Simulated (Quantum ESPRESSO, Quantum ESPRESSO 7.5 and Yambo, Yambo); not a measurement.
## TiO2 (Rutile): G0W0 with Yambo, start to end

Aim: the G0W0 gap of TiO2 (Rutile) on PBE, step by step.

Calculated with Quantum ESPRESSO 7.5 and Yambo 5.3.0; PBE and many-body steps on it, plane waves.

**The experiments to reproduce.**

- Gap 3.03 eV: direct gap, E perpendicular to c; optical experiment; 1.6 K; bulk crystal (literature value) (quoted in “Shallow Valence Band of Rutile GeO2 and P-type Doping”, 2020, arxiv:2011.08928).

- Gap 3.28 eV: optical bandgap after anatase to rutile transformation; spectroscopic ellipsometry; film (polycrystalline sol-gel film on Si(100), annealed at high temperature below 800 °C) (“Photocatalytic Performance of Sol-Gel Prepared TiO2 Thin Films Annealed at Various Temperatures”, 2023, pmc:10419699).

- Gap 3.09 ± 0.06 eV: optical gap from Tauc plot assuming indirect allowed transition; UV/vis diffuse reflectance, Kubelka-Munk and Tauc analysis; film (30 nm ALD shell on quartz particles, grown at 200 C, annealed in air at 500 C; rutile-rich with some anatase) on SiO2 (quartz particles) (“Defect-Mediated Crystallization of the Particulate TiO2 Photocatalyst Grown by Atomic Layer Deposition”, 2024, pmc:11726664).

- Gap 3.05 eV: band gap; bulk crystal (literature experimental value) (quoted in “Hydrogen related defects in titanium dioxide at the interface to palladium”, 2021, arxiv:2112.05953).

## (1) Set-up

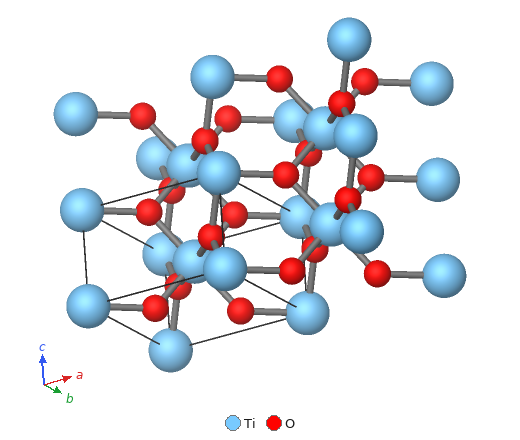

Start, viewed from a free direction; titanium blue, oxygen red. 2×1×2 cells are drawn. Some periodic images of atoms are drawn too.

The cell and positions come from the Crystallography Open Database and are kept as given unless a step says otherwise.

## (2) Ground state

This step: Quantum ESPRESSO 7.5; DFT, PBE, plane waves, norm-conserving pseudopotentials.

The ground-state density comes first.

The input, pw.in:

```
&control
  calculation = 'scf'
  prefix = 'x'
  outdir = 'o'
  pseudo_dir = 'pseudo'
/
&system
  ibrav = 0
  nat = 6
  ntyp = 2
  ecutwfc = 76.0
  nbnd = 31
  force_symmorphic = .true.
/
&electrons
  conv_thr = 1e-10
  electron_maxstep = 80
  mixing_beta = 0.5
/
ATOMIC_SPECIES
  Ti 47.867 Ti.upf
  O 15.999 O.upf
CELL_PARAMETERS angstrom
  4.5922000000 0.0000000000 0.0000000000
  0.0000000000 4.5922000000 0.0000000000
  0.0000000000 0.0000000000 2.9574000000
ATOMIC_POSITIONS crystal
  Ti 0.0000000000 0.0000000000 0.0000000000
  Ti 0.5000000000 0.5000000000 0.5000000000
  O 0.3049600000 0.3049600000 0.0000000000
  O 0.1950400000 0.8049600000 0.5000000000
  O 0.6950400000 0.6950400000 0.0000000000
  O 0.8049600000 0.1950400000 0.5000000000
K_POINTS automatic
  4 4 8 0 0 0
```

Command:

```console
$ OMP_NUM_THREADS=1 mpirun -n 4 pw.x -nk 4 -in pw.in > pw.out
```

The program printed:

```text
Program PWSCF v.7.5 starts

     This program is part of the open-source Quantum ESPRESSO suite
     for quantum simulation of materials; please cite
         "P. Giannozzi et al., J. Phys.:Condens. Matter 21 395502 (2009);
         "P. Giannozzi et al., J. Phys.:Condens. Matter 29 465901 (2017);
         "P. Giannozzi et al., J. Chem. Phys. 152 154105 (2020);
     in publications or presentations arising from this work. More details at
     Message from routine setup:
     using ibrav=0 with symmetry is DISCOURAGED, use correct ibrav instead

     G-vector sticks info

     bravais-lattice index     =            0
     lattice parameter (alat)  =       8.6780  a.u.
     unit-cell volume          =     420.8703 (a.u.)^3
     number of atoms/cell      =            6
     number of atomic types    =            2
     number of electrons       =        48.00
     number of Kohn-Sham states=           31
     kinetic-energy cutoff     =      76.0000  Ry
     charge density cutoff     =     304.0000  Ry
     scf convergence threshold =      1.0E-10
     mixing beta               =       0.5000
     number of iterations used =            8  plain     mixing
     Exchange-correlation= PBE
                           (   1   4   3   4   0   0   0)

     celldm(1)=   8.678000  celldm(2)=   0.000000  celldm(3)=   0.000000
     celldm(4)=   0.000000  celldm(5)=   0.000000  celldm(6)=   0.000000

     crystal axes: (cart. coord. in units of alat)
               a(1) = (   1.000000   0.000000   0.000000 )
               a(2) = (   0.000000   1.000000   0.000000 )
               a(3) = (   0.000000   0.000000   0.644005 )

     reciprocal axes: (cart. coord. in units 2 pi/alat)
               b(1) = (  1.000000  0.000000  0.000000 )
               b(2) = (  0.000000  1.000000  0.000000 )
               b(3) = (  0.000000  0.000000  1.552783 )
     Pseudo is Norm-conserving + core correction, Zval = 12.0
     Generated using ONCVPSP code by D. R. Hamann
     Using radial grid of 1586 points,  6 beta functions with:
     Pseudo is Norm-conserving + core correction, Zval =  6.0
     Generated using ONCVPSP code by D. R. Hamann
     Using radial grid of  936 points,  5 beta functions with:
     Ti               12.00    47.86700     Ti( 1.00)
     O                 6.00    15.99900     O ( 1.00)

      8 Sym. Ops., with inversion, found

   Cartesian axes

     site n.     atom                  positions (alat units)
         1        Ti     tau(   1) = (   0.0000000   0.0000000   0.0000000  )
         2        Ti     tau(   2) = (   0.5000000   0.5000000   0.3220025  )
         3        O      tau(   3) = (   0.3049600   0.3049600   0.0000000  )
         4        O      tau(   4) = (   0.1950400   0.8049600   0.3220025  )
         5        O      tau(   5) = (   0.6950400   0.6950400   0.0000000  )
         6        O      tau(   6) = (   0.8049600   0.1950400   0.3220025  )

     number of k points=    35
                       cart. coord. in units 2pi/alat
        k(    1) = (   0.0000000   0.0000000   0.0000000), wk =   0.0156250
        k(    2) = (   0.0000000   0.0000000   0.1940979), wk =   0.0312500
        k(    3) = (   0.0000000   0.0000000   0.3881957), wk =   0.0312500
        k(    4) = (   0.0000000   0.0000000   0.5822936), wk =   0.0312500
        k(    5) = (   0.0000000   0.0000000  -0.7763914), wk =   0.0156250
        k(    6) = (   0.0000000   0.2500000   0.0000000), wk =   0.0625000
        k(    7) = (   0.0000000   0.2500000   0.1940979), wk =   0.1250000
        k(    8) = (   0.0000000   0.2500000   0.3881957), wk =   0.1250000
        k(    9) = (   0.0000000   0.2500000   0.5822936), wk =   0.1250000
        k(   10) = (   0.0000000   0.2500000  -0.7763914), wk =   0.0625000
     [... 23 further rows ...]
        k(   34) = (  -0.2500000   0.2500000  -0.5822936), wk =   0.0625000
        k(   35) = (  -0.2500000   0.2500000   0.7763914), wk =   0.0312500

     Dense  grid:    37691 G-vectors     FFT dimensions: (  50,  50,  32)

     Initial potential from superposition of free atoms

     starting charge      47.9968, renormalised to      48.0000
     Starting wfcs are   36 randomized atomic wfcs

     per-process dynamical memory:    47.7 Mb

     Self-consistent Calculation

     iteration #  1     ecut=    76.00 Ry     beta= 0.50

     total energy              =    -369.28023865 Ry
     estimated scf accuracy    <       2.81883910 Ry

     iteration #  2     ecut=    76.00 Ry     beta= 0.50

     total energy              =    -368.25273269 Ry
     estimated scf accuracy    <      11.32226986 Ry

     iteration #  3     ecut=    76.00 Ry     beta= 0.50

     total energy              =    -370.44347785 Ry
     estimated scf accuracy    <       0.30908036 Ry

     iteration #  4     ecut=    76.00 Ry     beta= 0.50

     total energy              =    -370.38238074 Ry
     estimated scf accuracy    <       0.22404090 Ry

     iteration #  5     ecut=    76.00 Ry     beta= 0.50

     total energy              =    -370.41654724 Ry
     estimated scf accuracy    <       0.00201927 Ry

     iteration #  6     ecut=    76.00 Ry     beta= 0.50

     total energy              =    -370.42011301 Ry
     estimated scf accuracy    <       0.01209194 Ry

     iteration #  7     ecut=    76.00 Ry     beta= 0.50

     total energy              =    -370.41948506 Ry
     estimated scf accuracy    <       0.00296726 Ry

     iteration #  8     ecut=    76.00 Ry     beta= 0.50

     total energy              =    -370.42029830 Ry
     estimated scf accuracy    <       0.00020565 Ry

     iteration #  9     ecut=    76.00 Ry     beta= 0.50

     total energy              =    -370.42029632 Ry
     estimated scf accuracy    <       0.00058515 Ry

     iteration # 10     ecut=    76.00 Ry     beta= 0.50

     total energy              =    -370.42018696 Ry
     estimated scf accuracy    <       0.00038669 Ry

     iteration # 11     ecut=    76.00 Ry     beta= 0.50

     total energy              =    -370.42022075 Ry
     estimated scf accuracy    <       0.00002003 Ry

     iteration # 12     ecut=    76.00 Ry     beta= 0.50

     total energy              =    -370.42023053 Ry
     estimated scf accuracy    <       0.00000438 Ry

     iteration # 13     ecut=    76.00 Ry     beta= 0.50

     total energy              =    -370.42022979 Ry
     estimated scf accuracy    <       0.00000265 Ry

     iteration # 14     ecut=    76.00 Ry     beta= 0.50

     total energy              =    -370.42023011 Ry
     estimated scf accuracy    <       0.00000009 Ry

     iteration # 15     ecut=    76.00 Ry     beta= 0.50

     total energy              =    -370.42023017 Ry
     estimated scf accuracy    <          5.4E-09 Ry

     iteration # 16     ecut=    76.00 Ry     beta= 0.50

     total energy              =    -370.42023017 Ry
     estimated scf accuracy    <          1.9E-09 Ry

     iteration # 17     ecut=    76.00 Ry     beta= 0.50

     End of self-consistent calculation

          k = 0.0000 0.0000 0.0000 (  4679 PWs)   bands (ev):

   -47.7023 -47.6851 -24.0363 -24.0363 -23.8700 -23.8700 -23.8280 -23.7939
    -8.9940  -7.8255  -7.0733  -7.0733   3.3904   3.8036   4.2574   5.3278
     5.3278   6.6120   6.6120   7.1748   8.4480   8.7088   8.7088   9.1604
    11.0770  11.3797  11.6136  11.7075  11.7075  13.6131  13.7822

          k = 0.0000 0.0000 0.1941 (  4675 PWs)   bands (ev):

   -47.6957 -47.6798 -24.0189 -24.0189 -23.8949 -23.8671 -23.8671 -23.8643
    -8.8310  -7.7327  -7.1511  -7.1511   3.6156   3.9739   4.4366   5.1672
     5.1672   6.7197   6.9173   6.9173   7.8315   8.4021   8.4021   9.0817
    11.4417  11.5143  11.5216  11.9046  11.9046  13.6550  13.8414

          k = 0.0000 0.0000 0.3882 (  4700 PWs)   bands (ev):

   -47.6795 -47.6672 -24.0528 -24.0310 -23.9749 -23.9749 -23.8618 -23.8618
    -8.4095  -7.5311  -7.3379  -7.3379   4.1898   4.3857   4.9603   5.0582
     5.0582   5.8345   6.7082   7.3832   7.3832   7.6794   7.6794   8.6971
    11.4326  11.7596  12.0349  12.3366  12.3366  13.2924  14.2960

          k = 0.0000 0.0000 0.5823 (  4696 PWs)   bands (ev):

     [... further k-points ...]

     highest occupied, lowest unoccupied level (ev):     9.1604   11.0770

!    total energy              =    -370.42023017 Ry
     estimated scf accuracy    <          3.5E-11 Ry

     The total energy is the sum of the following terms:
     one-electron contribution =    -123.11808317 Ry
     hartree contribution      =      85.41853301 Ry
     xc contribution           =     -68.33908681 Ry
     ewald contribution        =    -264.38159320 Ry

     convergence has been achieved in  17 iterations

     XML data file, charge density, pseudopotentials, collected wavefunctions

=------------------------------------------------------------------------------=
   JOB DONE.
=------------------------------------------------------------------------------=
```

It took 36 s on 4 MPI ranks of Arm Neoverse V1, shared host; peak memory 0.37 GiB.

Numbers from this step:

| Quantity | Value |
| --- | --- |
| total energy | -5039.8240 eV |
| gap | 1.917 eV |
| k of the valence top | 0, 0, 0 |
| k of the conduction bottom | 0, 0, 0 |
| least direct gap | 1.917 eV |

The gap is direct, at Γ.

## (3) Bands along the symmetry lines

Levels along a band path, at the cheap level, show where the edges lie and whether the meshes to come will hold them.

The input, pw.in:

```
&control
  calculation = 'bands'
  prefix = 'x'
  outdir = 'o'
  pseudo_dir = 'pseudo'
/
&system
  ibrav = 0
  nat = 6
  ntyp = 2
  ecutwfc = 76.0
  nbnd = 30
  force_symmorphic = .true.
/
&electrons
  conv_thr = 1e-9
  electron_maxstep = 80
  diago_full_acc = .true.
  diago_thr_init = 5e-6
/
ATOMIC_SPECIES
  Ti 47.867 Ti.upf
  O 15.999 O.upf
CELL_PARAMETERS angstrom
  4.5922000000 0.0000000000 0.0000000000
  0.0000000000 4.5922000000 0.0000000000
  0.0000000000 0.0000000000 2.9574000000
ATOMIC_POSITIONS crystal
  Ti 0.0000000000 0.0000000000 0.0000000000
  Ti 0.5000000000 0.5000000000 0.5000000000
  O 0.3049600000 0.3049600000 0.0000000000
  O 0.1950400000 0.8049600000 0.5000000000
  O 0.6950400000 0.6950400000 0.0000000000
  O 0.8049600000 0.1950400000 0.5000000000
K_POINTS crystal
  75
  0.00000000 0.00000000 0.00000000 1
  0.00000000 0.06250000 0.00000000 1
  0.00000000 0.12500000 0.00000000 1
  0.00000000 0.18750000 0.00000000 1
  0.00000000 0.25000000 0.00000000 1
  0.00000000 0.31250000 0.00000000 1
  0.00000000 0.37500000 0.00000000 1
  0.00000000 0.43750000 0.00000000 1
  0.00000000 0.50000000 0.00000000 1
  0.06250000 0.50000000 0.00000000 1
  0.12500000 0.50000000 0.00000000 1
  0.18750000 0.50000000 0.00000000 1
  0.25000000 0.50000000 0.00000000 1
  0.31250000 0.50000000 0.00000000 1
  0.37500000 0.50000000 0.00000000 1
  0.43750000 0.50000000 0.00000000 1
  0.50000000 0.50000000 0.00000000 1
  0.43750000 0.43750000 0.00000000 1
  0.37500000 0.37500000 0.00000000 1
  0.31250000 0.31250000 0.00000000 1
  0.25000000 0.25000000 0.00000000 1
  0.18750000 0.18750000 0.00000000 1
  0.12500000 0.12500000 0.00000000 1
  0.06250000 0.06250000 0.00000000 1
  0.00000000 0.00000000 0.00000000 1
  0.00000000 0.00000000 0.06250000 1
  0.00000000 0.00000000 0.12500000 1
  0.00000000 0.00000000 0.18750000 1
  0.00000000 0.00000000 0.25000000 1
  0.00000000 0.00000000 0.31250000 1
  0.00000000 0.00000000 0.37500000 1
  0.00000000 0.00000000 0.43750000 1
  0.00000000 0.00000000 0.50000000 1
  0.00000000 0.06250000 0.50000000 1
  0.00000000 0.12500000 0.50000000 1
  0.00000000 0.18750000 0.50000000 1
  0.00000000 0.25000000 0.50000000 1
  0.00000000 0.31250000 0.50000000 1
  0.00000000 0.37500000 0.50000000 1
  0.00000000 0.43750000 0.50000000 1
  0.00000000 0.50000000 0.50000000 1
  0.06250000 0.50000000 0.50000000 1
  0.12500000 0.50000000 0.50000000 1
  0.18750000 0.50000000 0.50000000 1
  0.25000000 0.50000000 0.50000000 1
  0.31250000 0.50000000 0.50000000 1
  0.37500000 0.50000000 0.50000000 1
  0.43750000 0.50000000 0.50000000 1
  0.50000000 0.50000000 0.50000000 1
  0.43750000 0.43750000 0.50000000 1
  0.37500000 0.37500000 0.50000000 1
  0.31250000 0.31250000 0.50000000 1
  0.25000000 0.25000000 0.50000000 1
  0.18750000 0.18750000 0.50000000 1
  0.12500000 0.12500000 0.50000000 1
  0.06250000 0.06250000 0.50000000 1
  0.00000000 0.00000000 0.50000000 1
  0.00000000 0.50000000 0.00000000 1
  0.00000000 0.50000000 0.06250000 1
  0.00000000 0.50000000 0.12500000 1
  0.00000000 0.50000000 0.18750000 1
  0.00000000 0.50000000 0.25000000 1
  0.00000000 0.50000000 0.31250000 1
  0.00000000 0.50000000 0.37500000 1
  0.00000000 0.50000000 0.43750000 1
  0.00000000 0.50000000 0.50000000 1
  0.50000000 0.50000000 0.00000000 1
  0.50000000 0.50000000 0.06250000 1
  0.50000000 0.50000000 0.12500000 1
  0.50000000 0.50000000 0.18750000 1
  0.50000000 0.50000000 0.25000000 1
  0.50000000 0.50000000 0.31250000 1
  0.50000000 0.50000000 0.37500000 1
  0.50000000 0.50000000 0.43750000 1
  0.50000000 0.50000000 0.50000000 1
```

The program printed:

```text
[banner, memory and clock lines left out]
Program PWSCF v.7.5 starts

     Atomic positions and unit cell read from directory:
     o/x.save/

     Message from routine setup:
     using ibrav=0 with symmetry is DISCOURAGED, use correct ibrav instead

     G-vector sticks info

     bravais-lattice index     =            0
     lattice parameter (alat)  =       8.6780  a.u.
     unit-cell volume          =     420.8703 (a.u.)^3
     number of atoms/cell      =            6
     number of atomic types    =            2
     number of electrons       =        48.00
     number of Kohn-Sham states=           30
     kinetic-energy cutoff     =      76.0000  Ry
     charge density cutoff     =     304.0000  Ry
     Exchange-correlation= PBE
                           (   1   4   3   4   0   0   0)

     celldm(1)=   8.678000  celldm(2)=   0.000000  celldm(3)=   0.000000
     celldm(4)=   0.000000  celldm(5)=   0.000000  celldm(6)=   0.000000

     crystal axes: (cart. coord. in units of alat)
               a(1) = (   1.000000   0.000000   0.000000 )
               a(2) = (   0.000000   1.000000   0.000000 )
               a(3) = (   0.000000   0.000000   0.644005 )

     reciprocal axes: (cart. coord. in units 2 pi/alat)
               b(1) = (  1.000000  0.000000  0.000000 )
               b(2) = (  0.000000  1.000000  0.000000 )
               b(3) = (  0.000000  0.000000  1.552783 )
     Pseudo is Norm-conserving + core correction, Zval = 12.0
     Generated using ONCVPSP code by D. R. Hamann
     Using radial grid of 1586 points,  6 beta functions with:
     Pseudo is Norm-conserving + core correction, Zval =  6.0
     Generated using ONCVPSP code by D. R. Hamann
     Using radial grid of  936 points,  5 beta functions with:
     Ti               12.00    47.86700     Ti( 1.00)
     O                 6.00    15.99900     O ( 1.00)

      8 Sym. Ops., with inversion, found

   Cartesian axes

     site n.     atom                  positions (alat units)
         1        Ti     tau(   1) = (   0.0000000   0.0000000   0.0000000  )
         2        Ti     tau(   2) = (   0.5000000   0.5000000   0.3220025  )
         3        O      tau(   3) = (   0.3049600   0.3049600   0.0000000  )
         4        O      tau(   4) = (   0.1950400   0.8049600   0.3220025  )
         5        O      tau(   5) = (   0.6950400   0.6950400   0.0000000  )
         6        O      tau(   6) = (   0.8049600   0.1950400   0.3220025  )

     number of k points=    75
                       cart. coord. in units 2pi/alat
        k(    1) = (   0.0000000   0.0000000   0.0000000), wk =   0.0266667
        k(    2) = (   0.0000000   0.0625000   0.0000000), wk =   0.0266667
        k(    3) = (   0.0000000   0.1250000   0.0000000), wk =   0.0266667
[...]
[... 63 further rows ...]
        k(   74) = (   0.5000000   0.5000000   0.6793425), wk =   0.0266667
        k(   75) = (   0.5000000   0.5000000   0.7763914), wk =   0.0266667

     Dense  grid:    37691 G-vectors     FFT dimensions: (  50,  50,  32)

     The potential is recalculated from file :
     o/x.save/charge-density

     Starting wfcs are   36 randomized atomic wfcs

     Band Structure Calculation

     End of band structure calculation

          k = 0.0000 0.0000 0.0000 (  4679 PWs)   bands (ev):

   -47.7022 -47.6850 -24.0362 -24.0362 -23.8699 -23.8699 -23.8280 -23.7939
    -8.9940  -7.8255  -7.0733  -7.0733   3.3904   3.8036   4.2574   5.3279
     5.3279   6.6120   6.6120   7.1748   8.4480   8.7088   8.7089   9.1605
    11.0771  11.3797  11.6137  11.7076  11.7076  13.6134

          k = 0.0000 0.0625 0.0000 (  4690 PWs)   bands (ev):

[...]
11.1008  11.4130  11.6443  11.7237  11.7312  13.6423

          k = 0.0000 0.1250 0.0000 (  4702 PWs)   bands (ev):

[...]
11.1667  11.4986  11.7301  11.7702  11.7970  13.7072

[...]
k = 0.5000 0.5000 0.6793 (  4708 PWs)   bands (ev):

[...]
11.8508  11.8508  12.3829  12.3830  12.3999  12.3999

          k = 0.5000 0.5000 0.7764 (  4688 PWs)   bands (ev):

[...]
-7.6922  -7.6922  -7.4037  -7.4037   4.4472   4.4472   4.5989   4.5989
     5.6293   5.6293   6.4380   6.4380   7.8867   7.8867   8.4839   8.4839
    11.7933  11.7933  12.4209  12.4209  12.4255  12.4255

     XML data file, pseudopotentials, collected wavefunctions
```

Wall time 12 s (4 MPI ranks); peak memory 0.27 GiB.

Numbers from this step:

| Quantity | Value |
| --- | --- |
| gap | 1.917 eV |
| k of the valence top | 0, 0, 0 |
| k of the conduction bottom | 0, 0, 0 |
| least direct gap | 1.917 eV |

The gap is 1.917 eV, as in the run before at this level.

The electronic bands at the labelled points (eV, zero at the top of the highest filled band):

| point | band 21 | band 22 | band 23 | band 24 | band 25 | band 26 | band 27 | band 28 |
| --- | --- | --- | --- | --- | --- | --- | --- | --- |
| Γ | -0.71 | -0.45 | -0.45 | 0.00 | 1.92 | 2.22 | 2.45 | 2.55 |
| X | -1.64 | -1.64 | -0.74 | -0.74 | 2.59 | 2.59 | 3.06 | 3.06 |
| M | -1.31 | -1.31 | -1.06 | -1.06 | 1.96 | 1.96 | 2.57 | 2.57 |
| Γ | -0.71 | -0.45 | -0.45 | 0.00 | 1.92 | 2.22 | 2.45 | 2.55 |
| Z | -2.35 | -2.35 | -1.42 | -1.42 | 3.01 | 3.01 | 3.21 | 3.21 |
| R | -2.04 | -2.04 | -1.03 | -1.03 | 1.95 | 1.95 | 3.24 | 3.24 |
| A | -1.27 | -1.27 | -0.68 | -0.68 | 2.63 | 2.63 | 3.26 | 3.26 |
| Z | -2.35 | -2.35 | -1.42 | -1.42 | 3.01 | 3.01 | 3.21 | 3.21 |
| jump to X | -1.64 | -1.64 | -0.74 | -0.74 | 2.59 | 2.59 | 3.06 | 3.06 |
| R | -2.04 | -2.04 | -1.03 | -1.03 | 1.95 | 1.95 | 3.24 | 3.24 |
| jump to M | -1.31 | -1.31 | -1.06 | -1.06 | 1.96 | 1.96 | 2.57 | 2.57 |
| A | -1.27 | -1.27 | -0.68 | -0.68 | 2.63 | 2.63 | 3.26 | 3.26 |

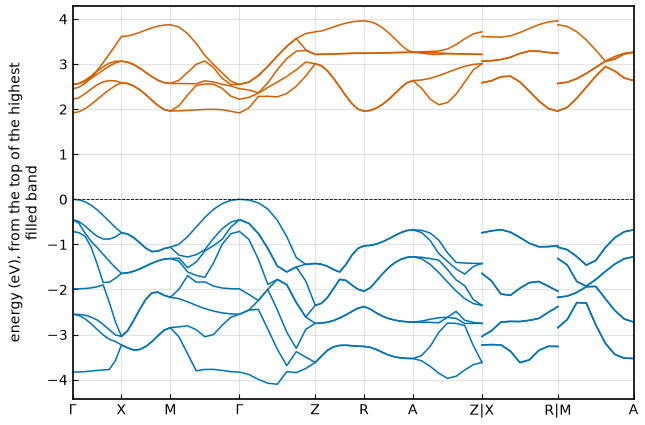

Electronic bands along the path; lines of filled and empty bands in two colours.

(Continued in part 2 of 3.)

[Paths, hosts, dates, memory and timing lines, banners, echoed tables and standing remarks are left out of the program output.]

[Logs are printed without paths, hosts, clocks, repeated set-up lines and the standing remarks that a program may print on its own settings, such as how far it seeks lower states.]

[Runs of the session that timed out or met a known fault of the program may be left out.]

[Hosts, paths, dates, database ids (printed as entryN), source tags and the programs' standing remarks are cut or masked in the printed files.]
